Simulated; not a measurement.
Run report: W$_{3}$Si$_{4}$, single-point calculation

W$_{3}$Si$_{4}$ (slab, 7 atoms in the cell), computed with DFT, r2SCAN, plane waves, norm-conserving potentials, no spin polarisation.

The structure derives from an entry of the Crystallography Open Database. Figures and captions count atoms from 1; the log counts them from 0 in places.

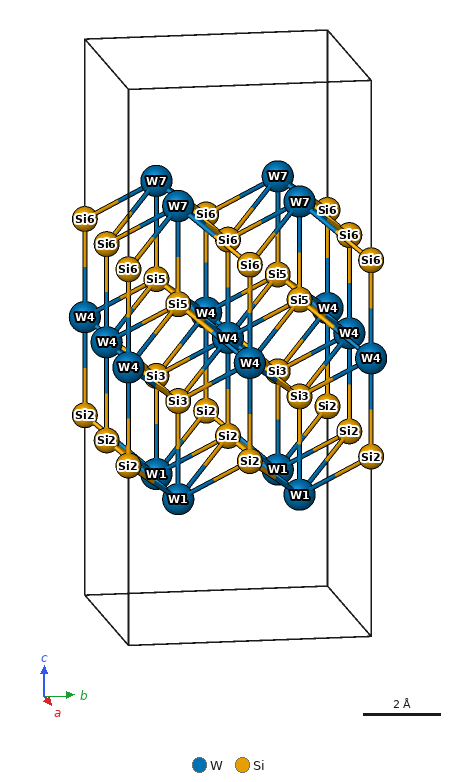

Figure 1. The structure (ball-and-stick view of the 2 × 2 repeat of the cell, with the vacuum cut short, seen slightly off an axis; atoms are numbered from 1 in the order of the input).

**The input**
```yaml
crystal:
  lattice:
    - [3.2112931008, 0.0, 0.0]
    - [0.0, 3.2112931008, 0.0]
    - [0.0, 0.0, 22.8046161958]
  atoms:
    - { symbol: W, position: [0.5, 0.5, 0.3288807817] }
    - { symbol: Si, position: [0.0, 0.0, 0.3854100514] }
    - { symbol: Si, position: [0.5, 0.5, 0.4434707302] }
    - { symbol: W, position: [0.0, 0.0, 0.5] }
    - { symbol: Si, position: [0.5, 0.5, 0.5565292698] }
    - { symbol: Si, position: [0.0, 0.0, 0.6145899486] }
    - { symbol: W, position: [0.5, 0.5, 0.6711192183] }
kpoints:
  mp_grid: { grid: [11, 11, 1] }
hamiltonian:
  xc: r2scan
  pseudopotentials: { kind: nc }
scf:
  occupations: { method: gaussian, width: 0.1 }
output:
  forces: true
  eigenvalues: true
  stress: true
efield:
  axis: 3
  dipole_correction: true
  ramp_width: 0.04
```

Hardware: 1 thread of Intel Xeon @ 2.50GHz (Skylake/Cascade Lake), 64 GiB of memory available, shared host.

Run as:
```bash
dft run input.yaml --threads 1 --pin off --max-ram 2560MiB --backend cpu --events-out ev --progress --plain --runs-dir out
```

**What the program printed**
```
Engine: dft, x86_64-unknown-linux-gnu
Pseudopotentials: kind: nc
Pseudopotential: W, nc, valence charge 14, recommended cutoff 1220 eV (normal), W.nc.paw
Pseudopotential: Si, nc, valence charge 4, recommended cutoff 489.804952 eV (normal), Si.nc.paw
Functional definition: r2SCAN
  parameter k0 = 0.174
  parameter k1 = 0.065
  parameter a1 = 4.9479
  exchange = r2scan_x(k0 = k0, k1 = k1, a1 = a1)
  correlation = r2scan_c
Crystal: 7 atoms, lattice volume = 235.170 Å³
Basis set: ecut = 1220 eV, 22693 PW (Γ), exchange–correlation on 160×160×1080 points (64 copies of the dense FFT grid, shifted against one another)
Bands: 36, of which v1, the nominal top of the filled ones, is band 29 counted from 1 (28 counted from 0)
Symmetry: 8 space group operations
k-points: 21 of 121
Non-local potential: W, projectors of the file, l = 0: 2, l = 1: 2, l = 2: 2, l = 3: 1
Non-local potential: Si, projectors of the file, l = 0: 2, l = 1: 2, l = 2: 2
Initial density: superposition of atomic densities (neutral atoms: chi_scale 0, normalization atom)
Initial wavefunctions: pseudopotential atomic-orbital guess
Functional: x = r2scan, c = r2scan; τ floored in thin density (d = 2e-4 eV/Å³)
SCF iter   1: F=—  HF=-7117.703819 eV  |F-HF|=—  |Δ(HF+E_count)|=         —  Δρ=3.89e-2  dr2=2.63e1  dr2_τ=4.71e-1  ethr=3.10e-3  p=0.000 e·Å  D=1.17e-13 V/Å  ΔV_dip=-0.00 eV  dr2_dipole=4.43e-7  V_vac-E_F(+/−)=6.72/6.72 eV  ⟨swp⟩=12.1  Hψ=4896  notcnv=0
efield: sawtooth ramp at fractional position 0.9800 (placed from the atoms, in the widest stretch of the axis that holds none; the zero of the levels goes with the place), width 0.0400; the density the first Hamiltonian is built on has a dipole p = 0.000 e·Å; the dipole correction subtracts the counter field D = 1.17e-13 V/Å, which shifts the + side's vacuum level by -0.00 eV against the − side's; the planar-averaged density in the ramp window peaks in size at 1.3e-7 e/Å³
preconditioner: auto → LDOS  [metal: Δε(μ)=0.015 eV  Ē_g=6.860 eV  σ=0.100 eV  W_gap=0.08  n_scr=42 (ndim 8)  ℏωp=14.1 eV  f_vac=0.476  D(μ)=2.59/eV (n_scr^D=10)  β→1.0]
SCF iter   2: F=—  HF=-7116.704419 eV  |F-HF|=—  |Δ(HF+E_count)|=   9.99e-1  Δρ=3.09e-2  dr2=3.41e1  dr2_τ=1.44e0  ethr=3.10e-3  p=0.000 e·Å  D=2.62e-4 V/Å  ΔV_dip=-0.01 eV  dr2_dipole=1.41e-4  V_vac-E_F(+/−)=2.93/2.94 eV  ⟨swp⟩=5.9  Hψ=2141  notcnv=0  defer=42
SCF iter   3: F=—  HF=-7115.461708 eV  |F-HF|=—  |Δ(HF+E_count)|=    1.24e0  Δρ=8.81e-3  dr2=7.15e-1  dr2_τ=7.86e-2  ethr=3.10e-3  p=0.000 e·Å  D=4.70e-5 V/Å  ΔV_dip=-0.00 eV  dr2_dipole=3.51e-8  V_vac-E_F(+/−)=4.70/4.70 eV  ⟨swp⟩=5.0  Hψ=1546  notcnv=0  defer=36
SCF iter   4: F=—  HF=-7115.434384 eV  |F-HF|=—  |Δ(HF+E_count)|=   2.73e-2  Δρ=2.00e-3  dr2=5.62e-2  dr2_τ=5.08e-3  ethr=1.23e-3  p=0.000 e·Å  D=4.08e-5 V/Å  ΔV_dip=-0.00 eV  dr2_dipole=6.44e-7  V_vac-E_F(+/−)=4.22/4.23 eV  ⟨swp⟩=3.8  Hψ=1287  notcnv=0  defer=29
SCF iter   5: F=—  HF=-7115.431506 eV  |F-HF|=—  |Δ(HF+E_count)|=   2.88e-3  Δρ=5.88e-4  dr2=9.99e-3  dr2_τ=6.92e-4  ethr=9.70e-5  p=0.000 e·Å  D=1.47e-5 V/Å  ΔV_dip=-0.00 eV  dr2_dipole=9.74e-8  V_vac-E_F(+/−)=4.30/4.30 eV  ⟨swp⟩=2.0  Hψ=1071  notcnv=0  defer=29
SCF iter   6: F=—  HF=-7115.431582 eV  |F-HF|=—  |Δ(HF+E_count)|=   7.55e-5  Δρ=1.54e-4  dr2=2.92e-4  dr2_τ=2.67e-5  ethr=1.72e-5  p=0.000 e·Å  D=2.84e-6 V/Å  ΔV_dip=-0.00 eV  dr2_dipole=8.13e-9  V_vac-E_F(+/−)=4.34/4.34 eV  ⟨swp⟩=2.2  Hψ=1035  notcnv=0  defer=29
SCF iter   7: F=—  HF=-7115.431634 eV  |F-HF|=—  |Δ(HF+E_count)|=   5.26e-5  Δρ=5.13e-5  dr2=2.04e-5  dr2_τ=1.32e-6  ethr=5.03e-7  p=0.000 e·Å  D=7.42e-7 V/Å  ΔV_dip=-0.00 eV  dr2_dipole=4.34e-11  V_vac-E_F(+/−)=4.36/4.36 eV  ⟨swp⟩=2.6  Hψ=1309  notcnv=0  defer=29
SCF iter   8: F=—  HF=-7115.431440 eV  |F-HF|=—  |Δ(HF+E_count)|=   1.94e-4  Δρ=1.57e-5  dr2=6.25e-6  dr2_τ=1.43e-7  ethr=3.51e-8  p=0.000 e·Å  D=4.29e-7 V/Å  ΔV_dip=-0.00 eV  dr2_dipole=4.48e-12  V_vac-E_F(+/−)=4.36/4.36 eV  ⟨swp⟩=2.3  Hψ=1209  notcnv=0  defer=29
SCF iter   9: F=—  HF=-7115.431440 eV  |F-HF|=—  |Δ(HF+E_count)|=   1.65e-7  Δρ=4.77e-6  dr2=4.69e-7  dr2_τ=5.31e-9  ethr=1.08e-8  p=0.000 e·Å  D=1.30e-7 V/Å  ΔV_dip=-0.00 eV  dr2_dipole=5.86e-12  V_vac-E_F(+/−)=4.36/4.36 eV  ⟨swp⟩=1.7  Hψ=872  notcnv=0  defer=29
SCF iter  10: F=-7115.431440 eV  HF=-7115.431440 eV  |F-HF|=2.40e-10  |Δ(HF+E_count)|=   1.90e-8  Δρ=9.72e-7  dr2=4.86e-9  dr2_τ=9.84e-10  ethr=1.72e-10  p=0.000 e·Å  D=1.60e-8 V/Å  ΔV_dip=-0.00 eV  dr2_dipole=1.56e-13  V_vac-E_F(+/−)=4.36/4.36 eV  ⟨swp⟩=22.6  Hψ=5651  notcnv=0
SCF 1 converged in 10 iterations: F = -7115.431440 eV  dr2 = 4.86e-9
```

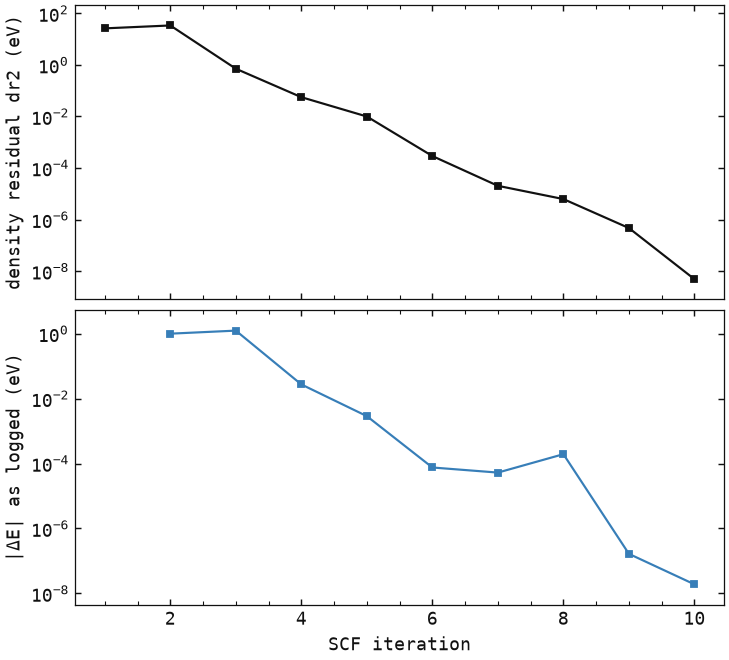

Figure 2. Convergence of the self-consistent field: density residual dr2 and size of the energy change against the SCF iteration. The residual falls almost steadily, with no more than small rises.

```
SCF converged after 10 iterations
Free energy (F): -7115.431440 eV
Harris-Foulkes:  -7115.431440 eV  (|F-HF|=2.40e-10)
Internal energy: -7115.407184 eV  (E = F + TS)
E sigma→0 (E₀):  -7115.419312 eV
Entropy (-TS):   -0.024256 eV (-3.465 meV/atom)
Fermi energy:    4.678571 eV
Dipole field:    D = 0.000001 V/Å  (p = 0.000001 e·Å, saw-weighted, corrected)
Work function:   Φ+ = 4.3611 eV   Φ− = 4.3611 eV
Levels:          The Fermi level and band energies are counted from a zero that moves with the ramp; work functions are not
--- Per-component energies (eV) ---
  E_band       = -1040.628254
  E_kinetic    = 1908.751245
  E_local      = -38176.945952  (includes V_loc(G=0)·N_el)
  E_nonlocal   = 773.900823
  E_hartree    = 17815.738113
  E_xc         = -2027.574085
  E_vxc        = -1240.561869  (∫ρ·V_xc dr)
  E_vtau       = 62.743959  (kinetic-family band-sum trace: ∫τ·v_τ [+ j·A + Jᵃ·Aᵃ] dr)
  E_efield     = 0.000000  (sawtooth field / dipole correction)
  E_vefield    = 0.000000  (∫n·V_field dr)
  E_ewald      = 12590.722673
  E_smearing   = -0.024256  (= −TS)
  E_closure    = 0.000000  (closes the sum)
  Σ components = -7115.431440   (vs F -7115.431440, Δ=0.00e0)
--- Forces (eV/Å), atoms counted from 1 ---
  atom   1  W      0.00000000     0.00000000     1.79126382
  atom   2  Si     0.00000000     0.00000000    -1.31098281
  atom   3  Si     0.00000000     0.00000000    -0.87127849
  atom   4  W      0.00000000     0.00000000    -0.00000037
  atom   5  Si    -0.00000000     0.00000000     0.87127837
  atom   6  Si    -0.00000000     0.00000000     1.31098256
  atom   7  W      0.00000000     0.00000000    -1.79126347
  max |Σ_I F_I| component: 3.77e-7 eV/Å
--- Stress (GPa, compression-positive) ---
       -6.710112       0.000000      -0.000000
        0.000000      -6.710112       0.000000
       -0.000000       0.000000      -3.326070
  P = ⅓ Tr σ = -5.5821 GPa (-55.821 kbar)
--- Band table (eV; the first three rows and the last of 21) ---
  k-point 0: bands = ["-71.1729", "-71.1729", "-70.8258", "-34.9053", "-34.9052", "-34.5732", "-34.5732", "-34.5732", "-34.5732", "-34.4540", "-34.4540", "-34.4434", "-9.3993", "-8.0460", "-5.3913", "-2.6571", "-1.3691", "1.1170", "2.1046", "2.1731", "2.2791", "2.2791", "2.7732", "2.8826", "3.2181", "3.2181", "3.9414", "4.2749", "4.8150", "4.8150", "5.5653", "6.4170", "6.4170", "6.4731", "6.4805", "7.7097"]
  k-point 1: bands = ["-71.1722", "-71.1722", "-70.8251", "-34.9035", "-34.9034", "-34.5900", "-34.5900", "-34.5717", "-34.5717", "-34.4732", "-34.4521", "-34.4412", "-9.2612", "-7.9346", "-5.2475", "-2.5465", "-1.2269", "0.8858", "1.3946", "2.0254", "2.3595", "2.3907", "2.4319", "2.9053", "3.2012", "3.4544", "4.0125", "4.3891", "4.8323", "4.8812", "4.9756", "6.2141", "6.2208", "6.3545", "6.9816", "7.6286"]
  k-point 2: bands = ["-71.1705", "-71.1705", "-70.8232", "-34.8988", "-34.8988", "-34.6349", "-34.6349", "-34.5678", "-34.5678", "-34.5244", "-34.4471", "-34.4351", "-8.8539", "-7.6048", "-4.8348", "-2.2816", "-0.8512", "-0.1451", "0.1859", "1.7556", "2.4717", "2.4881", "2.5904", "2.8767", "3.0477", "3.5072", "3.8368", "4.3218", "4.7206", "4.8490", "5.2145", "5.6910", "5.7092", "6.3315", "7.5393", "7.6745"]
  k-point 20: bands = ["-71.1572", "-71.1572", "-70.8088", "-34.8635", "-34.8635", "-34.7529", "-34.7529", "-34.7526", "-34.7526", "-34.6525", "-34.6519", "-34.3902", "-5.1589", "-3.2140", "-3.0406", "-2.1113", "-2.1070", "-1.5790", "-1.4134", "-0.7943", "0.4387", "0.7027", "1.8498", "1.9245", "2.2149", "2.4692", "2.5466", "5.2171", "5.9372", "5.9883", "6.0214", "6.0390", "7.2171", "7.7549", "7.9076", "8.1756"]
```

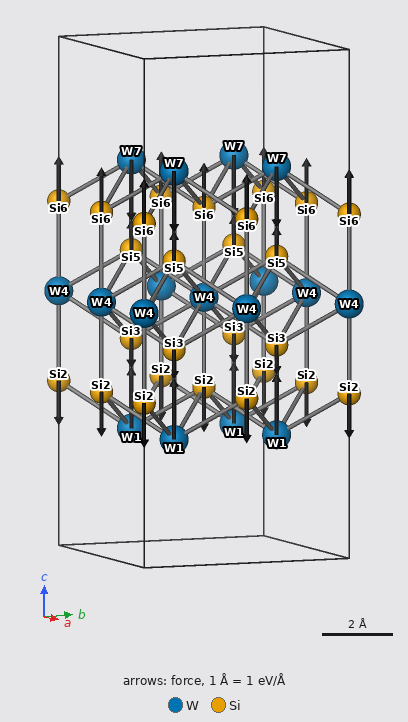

Figure 3. Forces on the atoms as black arrows (ball-and-stick view of the 2 × 2 repeat of the cell, with the vacuum cut short, seen slightly off an axis; atoms are numbered from 1 in the order of the input). The largest act on W1, W7 (1.79 eV/Å); Si2, Si6 (1.31 eV/Å); Si3, Si5 (0.87 eV/Å). The geometry is not a stationary point of this energy.

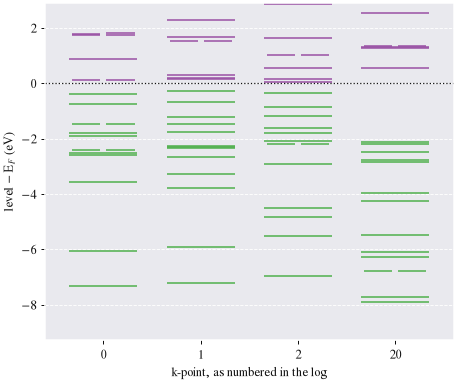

Figure 4. Kohn–Sham levels near the Fermi level (dotted) at the few k-points that the log prints; levels within 0.02 eV of each other stand side by side. The system is metallic on the full mesh.

**Key numbers**

- outcome: converged
- electrons treated: 58
- free energy: −7115.4314 eV
- Fermi energy: 4.679 eV
- gap on the k-point mesh: none (metallic)
- largest force (length of the vector): 1.791 eV/Å
- wall time: 3.8 min
- peak memory: 2 GiB

**Notes**

Settings chosen away from the usual ones: hamiltonian.pseudopotentials set to {"kind": "nc"}; basis.ecutwfc removed. Spin–orbit coupling is left out, which matters for W.
